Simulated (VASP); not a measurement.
**BrF3: molecular dynamics**

What do the atoms of BrF3 do when heated? The start is a cell from a database of measured crystal structures.

Method: PBEsol; plane waves and PAW (Br, F), in VASP 6.6.1.

## (1) Set-up

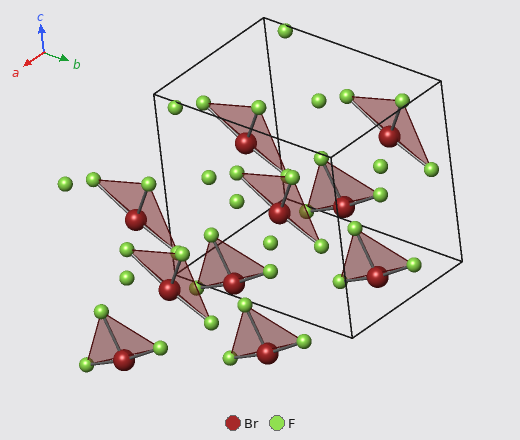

The starting structure, seen from a free direction (bromine red, fluorine green). 2×1×1 cells are drawn. This picture shows the conventional cell, with its axes. Bonds to atoms that aren't drawn are left out. Some periodic images of atoms are drawn too.

Structure file:

```xyz
8
Lattice="2.6575 -3.6525 0.0000 2.6575 3.6525 0.0000 0.0000 0.0000 6.6240" Properties=species:S:1:pos:R:3 pbc="T T T"
Br    2.6575   -1.1578    2.8351
Br    2.6575    1.1578    6.1471
F     2.6575   -1.8905    1.2904
F     2.6575    1.8905    4.6024
F     2.6575    0.4690    1.8759
F     2.6575   -0.4690    5.1879
F     2.6575   -2.7927    3.5240
F     2.6575    2.7927    0.2120
```

## (2) Relax the host

The later steps need the crystal at this functional's own lattice; a raised cutoff keeps the stress reliable while the cell changes.

The input, INCAR:

```
SYSTEM = BrF3
PREC = Accurate
ENCUT = 520
EDIFF = 1E-06
NELM = 120
ISMEAR = 0
SIGMA = 0.1
LREAL = .FALSE.
ALGO = Normal
GGA = PS
NBANDS = 36
LORBIT = 11
LWAVE = .FALSE.
LCHARG = .FALSE.
KPAR = 4
IBRION = 2
NSW = 40
ISIF = 3
EDIFFG = -0.02
POTIM = 0.4
```

The input, POSCAR:

```
BrF3
1.0
    2.6575000000     -3.6525000000      0.0000000000
    2.6575000000      3.6525000000      0.0000000000
    0.0000000000      0.0000000000      6.6240000000
Br F
2 6
Direct
    0.6585000000      0.3415000000      0.4280000000
    0.3415000000      0.6585000000      0.9280000000
    0.7588000000      0.2412000000      0.1948000000
    0.2412000000      0.7588000000      0.6948000000
    0.4358000000      0.5642000000      0.2832000000
    0.5642000000      0.4358000000      0.7832000000
    0.8823000000      0.1177000000      0.5320000000
    0.1177000000      0.8823000000      0.0320000000
```

The input, KPOINTS:

```
Automatic mesh
0
Gamma
5 5 3
0 0 0
```

The projector-augmented-wave data sets are Br and F (PBE family, release 64).

Command:

```sh
mpirun -np 4 vasp_std
```

Output:

```text
[banner, memory and clock lines left out]
running    4 mpi-ranks, on    1 nodes
[...]
|                                                                             |
|               ----> ADVICE to this user running VASP <----                  |
|                                                                             |
|     You enforced a specific xc type in the INCAR file but a different       |
|     [... a line on the potential file left out ...]
|     I HOPE YOU KNOW WHAT YOU ARE DOING!                                     |
|                                                                             |

 LDA part: xc-table for (Slater+PW92), standard interpolation
 POSCAR, INCAR and KPOINTS ok, starting setup
[...]
entering main loop
       N       E                     dE             d eps       ncg     rms          rms(c)
DAV:   1     0.426964442465E+03    0.42696E+03   -0.31136E+04  1296   0.145E+03
DAV:   2    -0.511569020360E+00   -0.42748E+03   -0.41897E+03  1576   0.337E+02
DAV:   3    -0.278081184584E+02   -0.27297E+02   -0.27128E+02  1560   0.916E+01
DAV:   4    -0.280420542845E+02   -0.23394E+00   -0.23372E+00  1524   0.949E+00
[...]
DAV:  13    -0.226091406975E+02    0.27066E-06   -0.27949E-05  1420   0.381E-02    0.396E-02
DAV:  14    -0.226091438269E+02   -0.31294E-05   -0.60454E-06  1420   0.175E-02    0.355E-02
DAV:  15    -0.226091437564E+02    0.70573E-07   -0.76332E-07   852   0.895E-03
   1 F= -.22609144E+02 E0= -.22609144E+02  d E =-.226091E+02
[... from here on, the cycles between the ionic steps are left out ...]
   2 F= -.22348468E+02 E0= -.22348468E+02  d E =0.260676E+00
   4 F= -.22776397E+02 E0= -.22776397E+02  d E =-.167254E+00
   7 F= -.22796609E+02 E0= -.22796609E+02  d E =-.202396E-01
  10 F= -.22856125E+02 E0= -.22856125E+02  d E =-.595162E-01
  13 F= -.22871175E+02 E0= -.22871175E+02  d E =-.112347E-01
  16 F= -.22881335E+02 E0= -.22881335E+02  d E =-.305041E-02
  19 F= -.22887933E+02 E0= -.22887933E+02  d E =-.964745E-02
  22 F= -.22892478E+02 E0= -.22892478E+02  d E =-.208447E-02
  25 F= -.22895461E+02 E0= -.22895461E+02  d E =-.232150E-02
  28 F= -.22898067E+02 E0= -.22898067E+02  d E =-.628220E-03
  31 F= -.22899412E+02 E0= -.22899412E+02  d E =-.131445E-02
  34 F= -.22900429E+02 E0= -.22900429E+02  d E =-.260486E-03
  37 F= -.22901115E+02 E0= -.22901115E+02  d E =-.946821E-03
  39 F= -.22901713E+02 E0= -.22901713E+02  d E =-.597638E-03
  40 F= -.22901719E+02 E0= -.22901719E+02  d E =-.604111E-03
[...]
opt :   1.0789  next Energy=   -22.901851 (dE=-0.736E-03)
```

The job ended after 5.2 min (4 MPI ranks of Intel Xeon 6975P-C (Granite Rapids), shared host; peak memory 1.1 GiB).

The logs omit lines about the potential files and the build; timing stands in the text.

OUTCAR, selected parts (step 2):

```text
 k-point     1 :       0.0000    0.0000    0.0000
  band No.  band energies     occupation
    ...
     24      -3.4695      2.00000
     25      -3.2200      2.00000
     26      -2.7689      2.00000
     27      -1.4333      2.00000
     28      -1.4253      2.00000
     29       1.3805      0.00000
     30       1.6705      0.00000
     31       2.9469      0.00000
     32       3.5039      0.00000
     33       6.6591      0.00000
    ...

  Total       -0.0193560     -0.2865879     -0.4723084      0.0000000      0.0000000      0.0000000
  in kB       -0.2407934     -3.5652274     -5.8756381      0.0000000      0.0000000      0.0000000
  external PRESSURE =      -3.2272196 kB  Pullay stress =       0.0000000 kB

 POSITION                                       TOTAL-FORCE (eV/Angst)
 -----------------------------------------------------------------------------------
      2.73527     -1.22753      2.68516         0.000000      0.014874     -0.027097
      2.73527      1.22753      5.76213         0.000000     -0.014874     -0.027097
      2.73527     -1.99791      1.06902         0.000000     -0.023334      0.059903
      2.73527      1.99791      4.14599         0.000000      0.023334      0.059903
      2.73527      0.54678      1.65174         0.000000     -0.009489     -0.018926
      2.73527     -0.54678      4.72871         0.000000      0.009489     -0.018926
      2.73527     -2.86204      3.44345         0.000000      0.047755     -0.013880
      2.73527      2.86204      0.36648         0.000000     -0.047755     -0.013880
 -----------------------------------------------------------------------------------
    total drift:                                0.000001     -0.000000      0.001029

  FREE ENERGIE OF THE ION-ELECTRON SYSTEM (eV)
  ---------------------------------------------------
  free  energy   TOTEN  =       -22.9017191235 eV

  energy  without entropy=      -22.9017191235  energy(sigma->0) =      -22.90171912

[... 19 further parts left out ...]
[key lines of the parts left out:]
E-fermi :  -0.2802
```

Relaxation path (22 of 40):

```
step  energy less that of the first step (eV)  largest force (eV/Å)  pressure (GPa)  volume (Å³)
   1                                   0.0000                1.7739            5.22       128.59
   3                                  -0.1671                0.3197           -0.27       131.40
   5                                  -0.1672                0.3400           -0.03       131.26
   7                                  -0.1875                0.3023           -0.56       131.26
   8                                  -0.1968                0.2387           -0.60       130.89
  10                                  -0.2470                0.4185           -0.43       127.55
  12                                  -0.2508                0.4382           -0.14       127.03
  14                                  -0.2689                0.1729            0.51       125.37
  16                                  -0.2722                0.1420            0.33       125.70
  18                                  -0.2738                0.2855           -0.57       127.01
  20                                  -0.2812                0.1119            0.15       126.37
  21                                  -0.2812                0.1209            0.17       126.37
  23                                  -0.2840                0.1523           -0.09       126.84
  25                                  -0.2863                0.1229            0.25       127.12
  27                                  -0.2883                0.0824            0.11       127.83
  29                                  -0.2890                0.0747           -0.18       128.18
  31                                  -0.2903                0.0769            0.08       128.14
  33                                  -0.2910                0.0576            0.01       128.26
  34                                  -0.2913                0.0483            0.02       128.28
  36                                  -0.2917                0.1371            0.06       128.53
  38                                  -0.2922                0.0828            0.02       128.48
  40                                  -0.2926                0.0643           -0.32       128.79
```

```
conventional cell, symmetrised  before  after  change
                         a (Å)   5.315  5.471  +2.9 %
                         b (Å)   7.305  7.651  +4.7 %
                         c (Å)   6.624  6.154  -7.1 %
              volume (Å³/atom)   16.07  16.10  +0.2 %
```

The atoms that moved most (Å, as changes of fractional coordinates times the final cell):

```
atom     dx      dy      dz  length
  F7  0.000   0.063   0.170   0.181
  F8  0.000  -0.063   0.170   0.181
  F3  0.000  -0.018  -0.130   0.131
  F4  0.000   0.018  -0.130   0.131
  F5  0.000   0.056  -0.091   0.107
  F6  0.000  -0.056  -0.091   0.107
 Br2  0.000   0.015   0.051   0.053
 Br1  0.000  -0.015   0.051   0.053
```

Final coordinates:

```
Br F
1.0
     2.73527   -3.82558    0.00000
     2.73527    3.82558    0.00000
     0.00000    0.00000    6.15394
Br F
2 6
Direct
  0.66044 0.33956 0.43633
  0.33956 0.66044 0.93633
  0.76112 0.23888 0.17371
  0.23888 0.76112 0.67371
  0.42854 0.57146 0.26840
  0.57146 0.42854 0.76840
  0.87407 0.12593 0.55955
  0.12593 0.87407 0.05955
```

The run used up its steps with a largest force of 0.06 eV/Å at its last finished step, so it is continued.

(Part 1 of 4 ends here.)

[Lines on the potential files, build, host, timing and source positions are cut from VASP's logs without a mark.]

[Logs are printed without paths, hosts, clocks, repeated set-up lines and the standing remarks that a program may print on its own settings, such as how far it seeks lower states.]

[Hosts, paths, dates, database ids (printed as entryN), source tags and the programs' standing remarks are cut or masked in the printed files.]

[Runs that stopped without an error message from VASP are left out.]
